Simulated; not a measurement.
**Run report: LaCr2Si2C, geometry relaxation**

LaCr2Si2C (6 atoms in the cell), computed with DFT PBEsol, scalar-relativistic, plane waves, PAW, no spin polarisation.

The structure derives from a Materials Project entry. Figures and captions count atoms from 1; the log counts them from 0 in places.

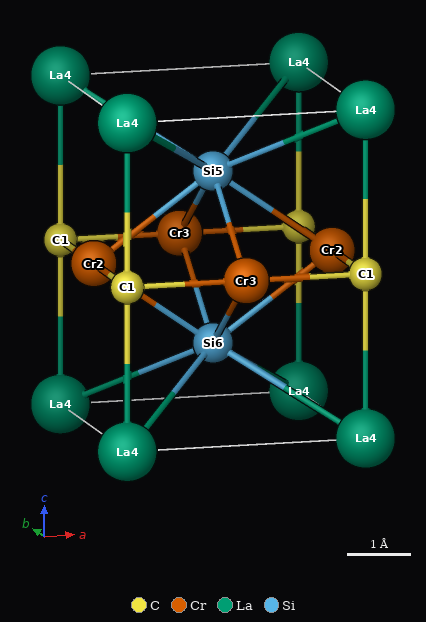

*The starting structure (ball-and-stick view of the cell of the calculation, seen slightly off an axis; atoms are numbered from 1 in the order of the input). An atom can appear more than once, as a periodic image.*

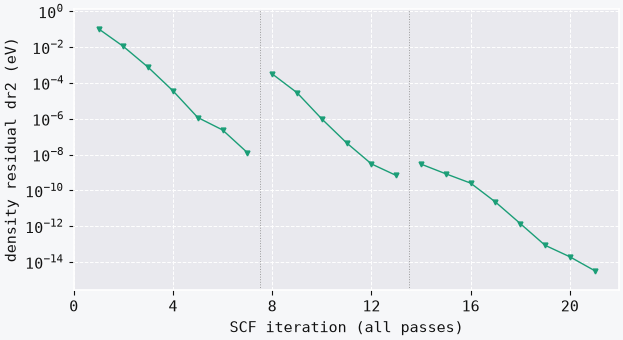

*Convergence of the self-consistent field: density residual dr2 against the SCF iteration. The dotted lines part the SCF passes of the relaxation: geometry steps, rejected trials and re-solves on a re-selected basis.*

The passes take 7, 6 and 8 iterations.

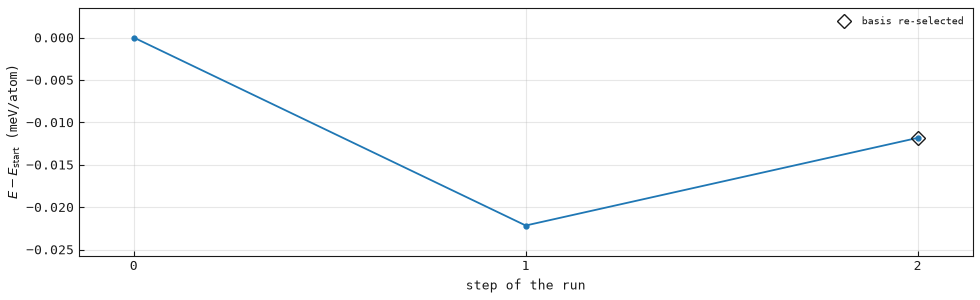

*Progress of the relaxation, step by step (the first geometry is step 0 here and step 1 in the log).*

The energy falls by next to nothing (0.0 meV per atom) in 1 geometry step. Largest force component: 0.0028 eV/Å at the start, 0.0047 eV/Å at the end. Pressure: −0.20 GPa at the start and −0.01 GPa at the end. The atoms keep their places relative to the cell (all moves are under 0.005 Å). The volume changes by −0.1 %, with a = b 3.970 → 3.968 Å (0.0 %), c 5.381 → 5.380 Å (0.0 %). The space group stays P4/mmm (No. 123). A last SCF at the same geometry on a re-selected plane-wave basis shifts the energy by +0.0 meV per atom. (Atoms are counted from 1 in the order of the input.)

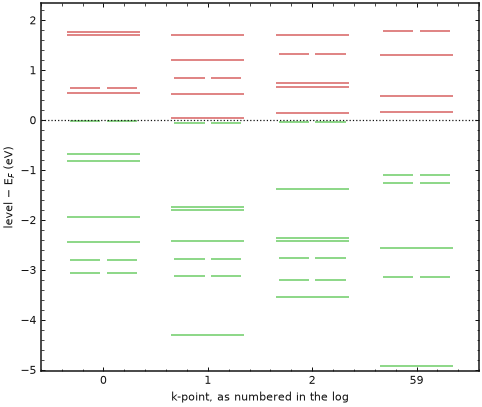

*Kohn–Sham levels near the Fermi level (dotted) at the few k-points that the log prints; levels within 0.02 eV of each other stand side by side.*

The system is metallic on the full mesh.

The input that produced these results follows, with the program's output.

Input file
```yaml
crystal:
  lattice:
    - [3.9701753592, 0.0, 0.0]
    - [0.0, 3.9701753592, 0.0]
    - [0.0, 0.0, 5.3807184146]
  atoms:
    - { symbol: C, position: [0.0, 0.0, 0.5] }
    - { symbol: Cr, position: [0.0, 0.5, 0.5] }
    - { symbol: Cr, position: [0.5, 0.0, 0.5] }
    - { symbol: La, position: [0.0, 0.0, 0.0] }
    - { symbol: Si, position: [0.5, 0.5, 0.761585043] }
    - { symbol: Si, position: [0.5, 0.5, 0.238414957] }
basis:
  ecutwfc: 420
kpoints:
  mp_grid: { grid: [8, 8, 6] }
hamiltonian:
  xc: pbesol
scf:
  occupations: { method: gaussian, width: 0.05 }
output:
  forces: true
  stress: true
  eigenvalues: true
relax:
  adjacent_minimum: "off"
  f_tol: 0.005
  max_steps: 80
  cell: { stress_tol: 0.05 }
```

Launch command:
```bash
dft run input.yaml --threads 8 --pin off --max-ram 14336MiB --backend cpu --events-out ev --progress --plain --runs-dir out
```

Log
```
Engine: dft, aarch64-unknown-linux-gnu
Pseudopotentials: kind: paw
Pseudopotential: C, paw, valence charge 4, recommended cutoff 420 eV (normal), C.paw
Pseudopotential: Cr, paw, valence charge 14, recommended cutoff 420 eV (normal), Cr.paw
Pseudopotential: La, paw, valence charge 11, recommended cutoff 420 eV (normal), La.paw
Pseudopotential: Si, paw, valence charge 4, recommended cutoff 420 eV (normal), Si.paw
Functional definition: PBEsol
  exchange = pbesol_x
  correlation = pbesol_c
Crystal: 6 atoms, lattice volume = 84.812 Å³
Basis set: ecut = 420 eV, 1649 PW (Γ), exchange–correlation on 54×54×72 points (8 copies of the dense FFT grid, shifted against one another)
Bands: 32, of which v1, the nominal top of the filled ones, is band 26 counted from 1 (25 counted from 0)
Symmetry: 16 space group operations
Space group: P4/mmm (ITA 123), of the structure as read, at distance tolerance 4.4e-5 Å
k-points: 60 of 384
Non-local potential: C, projectors of the file, l = 0: 2, l = 1: 2, l = 2: 1
Non-local potential: Cr, projectors of the file, l = 0: 3, l = 1: 2, l = 2: 3, l = 3: 1
Non-local potential: La, projectors of the file, l = 0: 3, l = 1: 2, l = 2: 2, l = 3: 3
Non-local potential: Si, projectors of the file, l = 0: 2, l = 1: 2, l = 2: 2
PAW form: soft (Blöchl's): semilocal exchange-correlation on the pseudo side does not see the compensation charge
PAW frozen core: C, regenerated for the run's functional, and the local potential with it (the file was generated under x = pbe(κ = 0.804, μ = 0.2195149727645171), c = pbe(β = 0.06672455060314922))
PAW frozen core: Cr, regenerated for the run's functional, and the local potential with it (the file was generated under x = pbe(κ = 0.804, μ = 0.2195149727645171), c = pbe(β = 0.06672455060314922))
PAW frozen core: La, regenerated for the run's functional, and the local potential with it (the file was generated under x = pbe(κ = 0.804, μ = 0.2195149727645171), c = pbe(β = 0.06672455060314922))
PAW frozen core: Si, regenerated for the run's functional, and the local potential with it (the file was generated under x = pbe(κ = 0.804, μ = 0.2195149727645171), c = pbe(β = 0.06672455060314922))
PAW one-centre angular grid: C, 110 points (default); XC on 64 Gauss nodes
PAW one-centre angular grid: Cr, 590 points (default); XC on 64 Gauss nodes
PAW one-centre angular grid: La, 590 points (default); XC on 64 Gauss nodes
PAW one-centre angular grid: Si, 110 points (default); XC on 64 Gauss nodes
Initial density: superposition of atomic densities (neutral atoms: chi_scale 0, normalization atom), corrected by the library's trained network
Initial wavefunctions: pseudopotential atomic-orbital guess
Functional: x = pbesol(κ = 0.804, μ = 0.12345679012345678), c = pbesol(β = 0.046)
SCF iter   1: F=—  HF=-14352.319754 eV  |F-HF|=—  |Δ(HF+E_count)|=         —  Δρ=1.01e-2  dr2=1.06e-1  ethr=1.77e-3  ⟨swp⟩=6.1  Hψ=7836  notcnv=0
preconditioner: auto → Kerker (q_TF=auto, 2.507 Å⁻¹)  [metal: Δε(μ)=0.015 eV  Ē_g=7.601 eV  σ=0.050 eV  W_gap=0.16  n_scr=20 (ndim 8)  ℏωp=23.2 eV  f_vac=0.000  D(μ)=4.21/eV (n_scr^D=36)]
SCF iter   2: F=—  HF=-14352.306286 eV  |F-HF|=—  |Δ(HF+E_count)|=   1.35e-2  Δρ=3.15e-3  dr2=1.10e-2  ethr=2.08e-4  ⟨swp⟩=2.2  Hψ=3583  notcnv=0  defer=85
SCF iter   3: F=—  HF=-14352.304686 eV  |F-HF|=—  |Δ(HF+E_count)|=   1.60e-3  Δρ=8.65e-4  dr2=7.54e-4  ethr=2.16e-5  ⟨swp⟩=2.0  Hψ=3251  notcnv=0  defer=85
SCF iter   4: F=—  HF=-14352.304541 eV  |F-HF|=—  |Δ(HF+E_count)|=   1.44e-4  Δρ=1.59e-4  dr2=3.65e-5  ethr=1.48e-6  ⟨swp⟩=2.0  Hψ=2615  notcnv=0  defer=85
SCF iter   5: F=—  HF=-14352.304515 eV  |F-HF|=—  |Δ(HF+E_count)|=   2.60e-5  Δρ=3.96e-5  dr2=1.18e-6  ethr=7.16e-8  ⟨swp⟩=2.0  Hψ=2978  notcnv=0  defer=85
SCF iter   6: F=—  HF=-14352.304515 eV  |F-HF|=—  |Δ(HF+E_count)|=   1.85e-7  Δρ=1.62e-5  dr2=2.38e-7  ethr=1.96e-10  ⟨swp⟩=11.2  Hψ=10148  notcnv=0
SCF iter   7: F=-14352.304515 eV  HF=-14352.304515 eV  |F-HF|=1.17e-8  |Δ(HF+E_count)|=   4.84e-8  Δρ=3.34e-6  dr2=1.29e-8  ethr=1.96e-10  ⟨swp⟩=4.3  Hψ=6841  notcnv=0
SCF 1 converged in 7 iterations: F = -14352.304515 eV  dr2 = 1.29e-8
  greatest PAW one-centre occupation: 1.000 electrons in one spin orbital (limit 2), on the Cr atom at site 2 (counted from 0), in its partial waves of l = 0
relax step   1: F+E_penalty+E_count = -14352.30451509 eV  Δ(F+E_penalty+E_count) = +0.000e0 eV  max|allowed force component| = 2.833e-3 eV/Å  Δτ_max = 0.0000 Å  P = -0.203 GPa  Ω = 84.812 Å³  (7 SCF iters, dr2 threshold 1.00e-7 eV, accepted)
Crystal: 6 atoms, lattice volume = 84.722 Å³
Initial density: handed on by an earlier stage of this run
Initial wavefunctions: those handed on with the density
iter 1 solved again at ethr=6.30e-7 eV; its pass at ethr=3.10e-3 eV (dr2=3.21e-4 eV) is discarded
SCF iter   1: F=—  HF=-14352.304686 eV  |F-HF|=—  |Δ(HF+E_count)|=         —  Δρ=5.00e-4  dr2=3.21e-4  ethr=6.30e-7  ⟨swp⟩=1.4  Hψ=9097  notcnv=0
preconditioner: auto → Kerker (q_TF=auto, 2.507 Å⁻¹)  [metal: Δε(μ)=0.027 eV  Ē_g=7.588 eV  σ=0.050 eV  W_gap=0.28  n_scr=20 (ndim 8)  ℏωp=23.2 eV  f_vac=0.000  D(μ)=4.10/eV (n_scr^D=36)]
SCF iter   2: F=—  HF=-14352.304666 eV  |F-HF|=—  |Δ(HF+E_count)|=   1.97e-5  Δρ=1.37e-4  dr2=2.88e-5  ethr=6.29e-7  ⟨swp⟩=1.1  Hψ=1929  notcnv=0
SCF iter   3: F=—  HF=-14352.304648 eV  |F-HF|=—  |Δ(HF+E_count)|=   1.84e-5  Δρ=2.98e-5  dr2=9.85e-7  ethr=5.65e-8  ⟨swp⟩=1.9  Hψ=2558  notcnv=0
iter 4 did not close the SCF: its close was put off for the readings that it lacked (scf_convergence_deferred on its scf_iter line)
SCF iter   4: F=-14352.304648 eV  HF=-14352.304648 eV  |F-HF|=2.55e-8  |Δ(HF+E_count)|=   2.17e-8  Δρ=8.16e-6  dr2=4.54e-8  ethr=1.93e-9  ⟨swp⟩=2.0  Hψ=2837  notcnv=0
iter 5 did not close the SCF: its close was put off for the readings that it lacked (scf_convergence_deferred on its scf_iter line)
SCF iter   5: F=-14352.304648 eV  HF=-14352.304648 eV  |F-HF|=2.23e-9  |Δ(HF+E_count)|=   5.65e-9  Δρ=2.04e-6  dr2=3.03e-9  ethr=8.91e-11  ⟨swp⟩=2.0  Hψ=2842  notcnv=0
SCF iter   6: F=-14352.304648 eV  HF=-14352.304648 eV  |F-HF|=4.73e-10  |Δ(HF+E_count)|=  7.35e-10  Δρ=7.18e-7  dr2=6.84e-10  ethr=5.93e-12  ⟨swp⟩=2.1  Hψ=6030  notcnv=0
SCF 2 converged in 6 iterations: F = -14352.304648 eV  dr2 = 6.84e-10
relax step   2: F+E_penalty+E_count = -14352.30464803 eV  Δ(F+E_penalty+E_count) = -1.329e-4 eV  max|allowed force component| = 4.709e-3 eV/Å  Δτ_max = 0.0004 Å  P = -0.012 GPa  Ω = 84.722 Å³  energy of the carried Pulay correction = +5.901e-5 eV  (6 SCF iters, dr2 threshold 1.76e-7 eV, accepted)
Initial wavefunctions: pseudopotential atomic-orbital guess (no wavefunctions were taken with the density)
iter 1 solved again at ethr=1.17e-6 eV; its pass at ethr=3.10e-3 eV (dr2=5.99e-4 eV) is discarded
SCF iter   1: F=—  HF=-14352.304603 eV  |F-HF|=—  |Δ(HF+E_count)|=         —  Δρ=3.38e-6  dr2=2.95e-9  ethr=1.17e-6  ⟨swp⟩=3.0  Hψ=12998  notcnv=0
eigensolver tolerance schedule: the retry pair's looser diagonalisation over-reported the residual by 202742.93 of it (diagonalisation noise at an unbounded share of the residual, at the tolerance the schedule requests for it); recorded, not acted on — ethr = c·dr2/N_el stays at c = 1.0e-1
preconditioner: auto → Kerker (q_TF=auto, 2.507 Å⁻¹)  [metal: Δε(μ)=0.027 eV  Ē_g=7.587 eV  σ=0.050 eV  W_gap=0.28  n_scr=20 (ndim 8)  ℏωp=23.2 eV  f_vac=0.000  D(μ)=4.11/eV (n_scr^D=36)]
SCF iter   2: F=—  HF=-14352.304586 eV  |F-HF|=—  |Δ(HF+E_count)|=   1.67e-5  Δρ=1.68e-6  dr2=8.47e-10  ethr=5.79e-12  ⟨swp⟩=4.0  Hψ=5794  notcnv=0
SCF iter   3: F=—  HF=-14352.304586 eV  |F-HF|=—  |Δ(HF+E_count)|=  1.86e-10  Δρ=9.79e-7  dr2=2.56e-10  ethr=1.66e-12  ⟨swp⟩=1.1  Hψ=1923  notcnv=0
iter 4 did not close the SCF: its close was put off for the readings that it lacked (scf_convergence_deferred on its scf_iter line)
SCF iter   4: F=-14352.304586 eV  HF=-14352.304586 eV  |F-HF|=1.82e-11  |Δ(HF+E_count)|=  1.11e-10  Δρ=1.50e-7  dr2=2.26e-11  ethr=1.00e-12  ⟨swp⟩=1.0  Hψ=1921  notcnv=0
iter 5 did not close the SCF: its close was put off for the readings that it lacked (scf_convergence_deferred on its scf_iter line)
SCF iter   5: F=-14352.304586 eV  HF=-14352.304586 eV  |F-HF|=1.82e-12  |Δ(HF+E_count)|=  3.64e-12  Δρ=3.70e-8  dr2=1.42e-12  ethr=1.00e-12  ⟨swp⟩=1.0  Hψ=1920  notcnv=0
iter 6 did not close the SCF: its close was put off for the readings that it lacked (scf_convergence_deferred on its scf_iter line)
SCF iter   6: F=-14352.304586 eV  HF=-14352.304586 eV  |F-HF|=5.46e-12  |Δ(HF+E_count)|=  3.64e-12  Δρ=1.07e-8  dr2=8.67e-14  ethr=1.00e-12  ⟨swp⟩=1.0  Hψ=1920  notcnv=0
iter 7 did not close the SCF: its close was put off for the readings that it lacked (scf_convergence_deferred on its scf_iter line)
SCF iter   7: F=-14352.304586 eV  HF=-14352.304586 eV  |F-HF|=1.82e-12  |Δ(HF+E_count)|=  7.28e-12  Δρ=5.24e-9  dr2=1.97e-14  ethr=1.00e-12  ⟨swp⟩=1.0  Hψ=1920  notcnv=0
SCF iter   8: F=-14352.304586 eV  HF=-14352.304586 eV  |F-HF|=1.82e-12  |Δ(HF+E_count)|=  1.82e-12  Δρ=2.70e-9  dr2=3.31e-15  ethr=1.00e-12  ⟨swp⟩=2.9  Hψ=4564  notcnv=0
SCF 3 converged in 8 iterations: F = -14352.304586 eV  dr2 = 3.31e-15
relax step   3: F+E_penalty+E_count = -14352.30458644 eV  Δ(F+E_penalty+E_count) = +6.158e-5 eV  max|allowed force component| = 4.720e-3 eV/Å  Δτ_max = 0.0000 Å  P = -0.013 GPa  Ω = 84.722 Å³  stress off target by 3.09e-2 GPa  SCF on the basis re-selected at this cell (its energy is not comparable with the rows above)  (8 SCF iters)
basis re-selected at this cell: Δ(F+E_penalty+E_count) = +6.158e-5 eV, ΔP = -0.001 GPa vs the last step (what re-selecting the basis moved, of the pressure what is left beyond the Pulay correction that the steps carried, after the strain that the cell walked since its last selection, with what the two solves' SCF thresholds leave and, on support functions, any second-order correction that the steps lacked; it is no measure of the basis error at this ecutwfc). This SCF's stress stands 3.09e-2 GPa from its target on what of the cell is left free (relax.cell.stress_tol is 5.00e-2 GPa) and its largest allowed force component is 4.72e-3 eV/Å (relax.f_tol is 5.00e-3 eV/Å): within both
SCF converged after 8 iterations
Free energy (F): -14352.304586 eV
Harris-Foulkes:  -14352.304586 eV  (|F-HF|=1.82e-12)
Internal energy: -14352.299453 eV  (E = F + TS)
E sigma→0 (E₀):  -14352.302020 eV
Entropy (-TS):   -0.005133 eV (-0.856 meV/atom)
Fermi energy:    14.369642 eV
--- Per-component energies (eV) ---
  E_band       = -332.855088
  E_kinetic    = 1056.939821
  E_local      = -4375.329261  (includes V_loc(G=0)·N_el)
  E_nonlocal   = 336.548299
  E_hartree    = 1933.628062
  E_xc         = -579.052826
  E_vxc        = -663.838443  (∫ρ·V_xc dr)
  E_paw        = -8756.273560  (= ΣΔE_a)
  E_vpaw       = -554.432315  (= ΣTr[D̂ρ^β])
  E_aug_tail   = 0.000687  (compensation charges beyond the density's cutoff)
  E_ewald      = -3969.334406
  E_core_change = 0.573730  (= ΣΔE_core)
  E_smearing   = -0.005133  (= −TS)
  E_closure    = -0.000000  (closes the sum)
  Σ components = -14352.304586   (vs F -14352.304586, Δ=0.00e0)
--- Forces (eV/Å), atoms counted from 1 ---
  atom   1  C      0.00000000     0.00000000     0.00000000
  atom   2  Cr     0.00000000    -0.00000000     0.00000000
  atom   3  Cr     0.00000000     0.00000000     0.00000000
  atom   4  La     0.00000000     0.00000000     0.00000000
  atom   5  Si     0.00000000    -0.00000000    -0.00471984
  atom   6  Si     0.00000000     0.00000000     0.00471984
  max |Σ_I F_I| component: 8.67e-19 eV/Å
--- Stress (GPa, compression-positive) ---
       -0.030876      -0.000000      -0.000000
       -0.000000      -0.030876       0.000000
       -0.000000       0.000000       0.022110
  P = ⅓ Tr σ = -0.0132 GPa (-0.132 kbar)
--- Band table (eV; the first three rows and the last of 60) ---
  k-point 0: bands = ["-56.9589", "-56.9156", "-28.6347", "-28.6347", "-28.4242", "-28.3779", "-28.3004", "-28.3004", "-17.2914", "-1.4505", "-1.0181", "-1.0181", "2.0533", "4.6910", "8.7146", "8.8553", "11.3000", "11.3000", "11.5639", "11.5639", "11.9333", "12.4189", "13.5543", "13.6826", "14.3431", "14.3431", "14.9094", "14.9995", "14.9995", "16.0665", "16.1222", "16.7581"]
  k-point 1: bands = ["-56.9589", "-56.9156", "-28.6347", "-28.6347", "-28.4243", "-28.3779", "-28.3004", "-28.3004", "-17.2904", "-1.5550", "-1.0186", "-1.0186", "2.3190", "4.7907", "7.4965", "10.0713", "11.2496", "11.2496", "11.5848", "11.5848", "11.9401", "12.5652", "12.6232", "14.3163", "14.3163", "14.4103", "14.8844", "15.2149", "15.2149", "15.5700", "16.0665", "17.0580"]
  k-point 2: bands = ["-56.9589", "-56.9156", "-28.6347", "-28.6347", "-28.4244", "-28.3779", "-28.3003", "-28.3003", "-17.2884", "-1.7381", "-1.0198", "-1.0198", "2.8922", "5.0578", "6.3833", "10.8270", "11.1734", "11.1734", "11.6000", "11.6000", "11.9540", "12.0061", "12.9919", "14.3231", "14.3231", "14.5064", "15.0370", "15.1123", "15.6890", "15.6890", "16.0665", "16.8943"]
  k-point 59: bands = ["-56.9372", "-56.9372", "-28.7367", "-28.4771", "-28.4527", "-28.3998", "-28.3998", "-28.2172", "-17.2038", "-1.5417", "-1.5417", "-1.4108", "5.1459", "5.5529", "6.7534", "7.9997", "7.9997", "9.4358", "11.2213", "11.2213", "11.7987", "13.0992", "13.0992", "13.2609", "13.2609", "14.5359", "14.8518", "15.6706", "16.1517", "16.1517", "16.7743", "17.1960"]
--- Relaxed structure (2 steps of the walk, 2 accepted, 1 SCFs on fresh bases) ---
  F+E_penalty+E_count = -14352.30458644 eV   max|allowed force component| = 4.720e-3 eV/Å   (the final SCF, on the basis selected at the relaxed cell)
  cell:  # Å, volume = 84.7220 Å³
    - [3.968246257875136, 8.701623695639087e-35, -1.6315544429323288e-35]
    - [8.701623695639087e-35, 3.968246257875136, 8.701623695639087e-35]
    - [-4.42244195343422e-35, 1.1793178542491253e-34, 5.380207235645412]
  atoms:
    - { symbol: C, position: [1.263279857874861e-37, 6.44272727516176e-36, 0.5000000000000001] }
    - { symbol: Cr, position: [-3.66351158783708e-36, 0.5, 0.5000000000000001] }
    - { symbol: Cr, position: [0.5, -1.4780374337135802e-35, 0.5000000000000001] }
    - { symbol: La, position: [-1.2759126564536032e-35, 4.168823530987021e-36, -1.679147171041383e-21] }
    - { symbol: Si, position: [0.5, 0.5, 0.7616677620784336] }
    - { symbol: Si, position: [0.5, 0.5, 0.2383322379215665] }
```

Trajectory as extended XYZ (Å, eV, eV/Å), 3 frames, from step=1 to step=3
```
6
Lattice="3.9702 0.0000 0.0000 0.0000 3.9702 0.0000 0.0000 0.0000 5.3807" Properties=species:S:1:pos:R:3:forces:R:3 step=1 energy=-14352.30451 pressure_GPa=-0.20
C     0.0000    0.0000    2.6904    0.0000   0.0000   0.0000
Cr    0.0000    1.9851    2.6904    0.0000   0.0000   0.0000
Cr    1.9851    0.0000    2.6904    0.0000   0.0000   0.0000
La    0.0000    0.0000    0.0000    0.0000   0.0000   0.0000
Si    1.9851    1.9851    4.0979    0.0000   0.0000  -0.0028
Si    1.9851    1.9851    1.2828    0.0000   0.0000   0.0028
6
Lattice="3.9682 0.0000 0.0000 0.0000 3.9682 0.0000 0.0000 0.0000 5.3802" Properties=species:S:1:pos:R:3:forces:R:3 step=2 energy=-14352.30465 pressure_GPa=-0.01
C     0.0000    0.0000    2.6901    0.0000   0.0000   0.0000
Cr    0.0000    1.9841    2.6901    0.0000   0.0000   0.0000
Cr    1.9841    0.0000    2.6901    0.0000   0.0000   0.0000
La    0.0000    0.0000    0.0000    0.0000   0.0000   0.0000
Si    1.9841    1.9841    4.0979    0.0000   0.0000  -0.0047
Si    1.9841    1.9841    1.2823    0.0000   0.0000   0.0047
6
Lattice="3.9682 0.0000 0.0000 0.0000 3.9682 0.0000 0.0000 0.0000 5.3802" Properties=species:S:1:pos:R:3:forces:R:3 step=3 energy=-14352.30459 pressure_GPa=-0.01
C     0.0000    0.0000    2.6901    0.0000   0.0000   0.0000
Cr    0.0000    1.9841    2.6901    0.0000   0.0000   0.0000
Cr    1.9841    0.0000    2.6901    0.0000   0.0000   0.0000
La    0.0000    0.0000    0.0000    0.0000   0.0000   0.0000
Si    1.9841    1.9841    4.0979    0.0000   0.0000  -0.0047
Si    1.9841    1.9841    1.2823    0.0000   0.0000   0.0047
```

Results in brief

| quantity | value |
| --- | --- |
| outcome | converged |
| space group (tolerance 0.01 Å) | P4/mmm (123) |
| electrons treated | 51 |
| free energy | −14352.3046 eV |
| Fermi energy | 14.370 eV |
| gap on the k-point mesh | none (metallic) |
| pressure | −0.01 GPa |
| final volume | 84.72 Å³ |
| largest force (length of the vector) at the end | 0.005 eV/Å |
| final cell | a = 3.968 Å, b = 3.968 Å, c = 5.380 Å, α = 90.00°, β = 90.00°, γ = 90.00° |
| hardware | 8 threads of Arm Neoverse V2, 24 GiB of memory available, shared host |
| wall time | 4.6 s (CPU time 33 s) |
| peak memory | 0.61 GiB |

Notes

The run has no spin polarisation, so a magnetic state may lie lower.
